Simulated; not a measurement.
# H2S (hydrogen sulfide) at B2PLYP/aug-cc-pVTZ

What is the vertical singlet–triplet gap of H2S (hydrogen sulfide) at B2PLYP/aug-cc-pVTZ? 

Program for the calculation: unnamed code.

34 further runs of the same task are left out: 34 set aside as unsound or not needed.

**What is known from experiment.**

For the gas, Raman spectroscopy puts the symmetric stretch ν₁ at 2602 cm⁻¹ at room temperature, in a natural fluid inclusion that also holds CH₄, CO₂ and N₂ [3]. Infrared absorption of H₂S diluted in SF₆ has its characteristic peak at 2625 cm⁻¹ [2]. The first is assigned to ν₁ but lies roughly 10 cm⁻¹ below the value of the isolated molecule, as expected for a dense gas mixture. The second is a maximum within the rotational structure, not a band origin, and does not separate the symmetric from the antisymmetric stretch.

In ice at 10 K, H₂S formed from SO₂ and H atoms absorbs at 2559 cm⁻¹ [1]. A small band at 1860 cm⁻¹ in the deuterium experiment is assigned to the D–S stretch of solid D₂S [1]. Both belong to molecules with neighbours, which lower the stretching frequency, so the gas values suit a free-molecule calculation better. Harmonic S–H frequencies should be expected roughly 4% above the measured fundamentals.

Photofragment excitation of jet-cooled H₂S in argon gives a single rovibronic line, 0₀₀–1₁₀ (upper–lower), at 71877.7 cm⁻¹, and a feature dominated by 1₁₀–0₀₀ at 71916.5 cm⁻¹ [4]. The rotationless band origin lies between them. These lines test energy differences between specific levels, not a vertical excitation energy.

Sources

[1] "Chemical pathways of SO2 with hydrogen atoms on interstellar ice analogues" (2024, arXiv:2411.09129)
[2] "Electrochemical and Infrared Absorption Spectroscopy Detection of SF6 Decomposition Products" (2017, doi:10.3390/s17112627)
[3] "Phase transitions in natural C-O-H-N-S fluid inclusions - implications for gas mixtures and the behavior of solid H2S at low temperatures" (2021, doi:10.1038/s41467-021-27269-6)
[4] "Rotational and nuclear-spin level dependent photodissociation dynamics of H2S" (2021, doi:10.1038/s41467-021-24782-6)

This is context; the session makes no direct comparison.

## Step 1: The structure to begin with

H2S has 3 atoms, charge 0, and is taken as a singlet. As SMILES, `S`. The shape is that of a PBE0-D4/def2-TZVP optimisation.

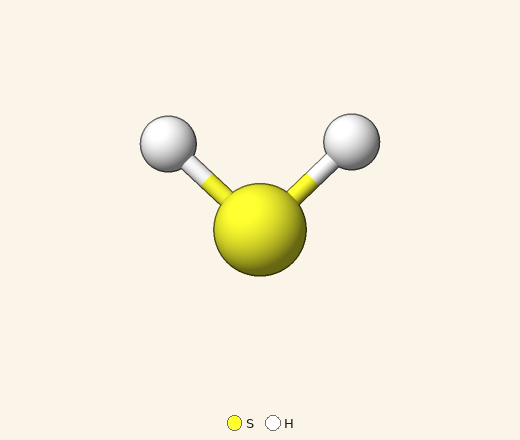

The structure, seen from a chosen angle (sulfur yellow, hydrogen white).

## Step 2: A single-point energy at B2PLYP/aug-cc-pVTZ

Contents of job.yaml:

```yaml
crystal:
  periodic: [false, false, false]
  atoms:
    - {symbol: S, position_ang: [0.495500, -0.280600, 0.243900]}
    - {symbol: H, position_ang: [0.097900, 0.997700, 0.162400]}
    - {symbol: H, position_ang: [-0.593400, -0.717100, -0.406300]}
basis:
  gaussian:
    orbitals: aug-cc-pVTZ
hamiltonian:
  xc: {name: B2PLYP}
correlation:
  frozen_orbitals: {H: 0, S: 5}
accuracy: high
output: {orbitals: {seedname: orbitals}}
```

Started as:

```console
$ dft run job.yaml --threads 1 --pin off --max-ram 3480MiB --events-out events.jsonl --progress --plain --runs-dir runs
```

The log of the run:

```text
Warning: RAYON_NUM_THREADS=1 ignored (pool sized by the plan → 1); use --threads N
Functional definition: B2PLYP
  name "B2PLYP"
  parameter a = 0.53
  parameter c = 0.27
  exchange = (1 - a)*b88_x + a*exact_x
  correlation = (1 - c)*lyp_c + c*(mp2_os + mp2_ss)
1402 factors; integrals over basis functions are off by at most 3.5e-9 eV
mean field evaluation 1: about -10862.8955 eV, gradient 1.1e1 eV
mean field evaluation 2: about -10862.8971 eV, gradient 1.1e1 eV
mean field evaluation 4: about -10863.2640 eV, gradient 5.8e-1 eV
mean field evaluation 8: about -10863.2658 eV, gradient 5.4e-3 eV
mean field evaluation 16: about -10863.2658 eV, gradient 4.5e-7 eV
mean field -10863.26582920 eV, -399.2176558370 hartree, gradient 4.6e-8 eV, S^2 0.000000; 0 other end points of the search recorded, 0 dependent functions left out
5 core orbitals not correlated: weight in the atoms' cores, before any rotation towards them, 1.000 or more for the frozen orbitals, at most 0.000 for the correlated occupied ones
reference -10863.26584991 eV, -399.2176565982 hartree; 4, 4 occupied and 87, 87 virtual orbitals, 1402 factors
second order -6.48393379 eV of doubles, -0.00000000 eV of singles
Total energy: -10865.01651203 eV, -399.2819922446 hartree
```

It took 3.9 s on 1 thread of Arm Neoverse V2, shared host; peak memory 0.18 GiB.

## Step 3: The triplet, same level

Contents of in.yaml:

```yaml
crystal:
  periodic: [false, false, false]
  atoms:
    - {symbol: S, position_ang: [0.495500, -0.280600, 0.243900]}
    - {symbol: H, position_ang: [0.097900, 0.997700, 0.162400]}
    - {symbol: H, position_ang: [-0.593400, -0.717100, -0.406300]}
basis:
  gaussian: {orbitals: aug-cc-pVTZ}
correlation: {frozen_orbitals: {H: 0, S: 5}}
magnetization: {spin_polarized: true, initial_magnetization: 2}
accuracy: high
output: {orbitals: {seedname: orbitals}}
hamiltonian: {xc: {name: B2PLYP}}
```

Started as:

```console
$ dft run in.yaml --threads 1 --pin off --max-ram 3480MiB --events-out events.jsonl --progress --plain --runs-dir runs
```

The log of the run, shortened:

```text
Warning: RAYON_NUM_THREADS=1 ignored (pool sized by the plan → 1); use --threads N
Functional definition: B2PLYP
  name "B2PLYP"
[...]
1402 factors; integrals over basis functions are off by at most 3.5e-9 eV
[...]
mean field -10857.77429578 eV, -399.0158457062 hartree, gradient 9.4e-8 eV, S^2 2.010102; 2 other end points of the search recorded, 0 dependent functions left out
5 core orbitals not correlated: weight in the atoms' cores, before any rotation towards them, 1.000 or more for the frozen orbitals, at most 0.000 for the correlated occupied ones
reference -10857.77432126 eV, -399.0158466424 hartree; 5, 3 occupied and 86, 88 virtual orbitals, 1402 factors
second order -5.75685469 eV of doubles, -0.00000000 eV of singles
Total energy: -10859.32867202 eV, -399.0729679795 hartree
```

It took 16 s on 1 thread of Arm Neoverse V2, shared host; peak memory 0.27 GiB.

## Step 4: What came out

Level: B2PLYP/aug-cc-pVTZ, 5 core orbitals frozen.

| quantity | value |
| --- | --- |
| singlet: total energy | -399.28199 Eh |
| singlet: HOMO energy (SCF part's orbitals) | -8.64 eV |
| singlet: LUMO energy (SCF part's orbitals) | 0.09 eV |
| singlet: HOMO–LUMO gap (SCF part's orbitals) | 8.73 eV |
| triplet: total energy | -399.07297 Eh |
| triplet: HOMO energy (SCF part's orbitals) (highest over α and β) | -3.11 eV |
| triplet: ⟨S²⟩ | 2.010 |
| vertical energy of the triplet above the singlet | 5.688 eV |

**Reading.** At this shape the triplet lies 5.69 eV (549 kJ/mol) above the singlet.
